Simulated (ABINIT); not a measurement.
# Electron bands of PbTe

PbTe (space group Fm3̄m, No. 225); a = 6.462 Å. The plot shows bands computed with PBE in ABINIT (a plane-wave cutoff of 1061 eV). Dots are the computed points. Zero is the top of the valence band.

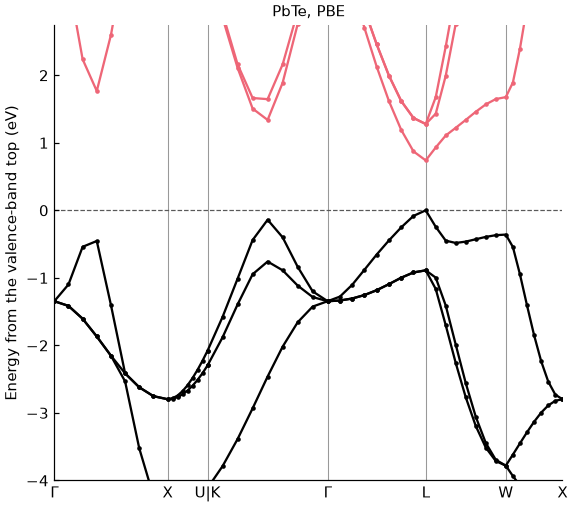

**Where on the path does the valence band peak?** At L.

**Where does the lowest empty state lie?** At L.

**Is the gap on this path direct, and how large is it?** Direct, 0.74 eV.

No spin–orbit coupling is included, which for Pb and Te changes the bands noticeably.

Measured cost of this study's runs, whether or not they are used above (ABINIT, PBE, TePb, 2 atoms, cutoff 39 Ha), all on 8 MPI ranks of Intel Xeon Platinum 8488C (Sapphire Rapids), shared host:

| run | k-mesh | wall time |
| --- | --- | --- |
| SCF | 6×6×6 | 23 s |
| bands | – | 31 s |

Each time is that of one step. Some steps read the files of earlier runs, which need not all be listed here.
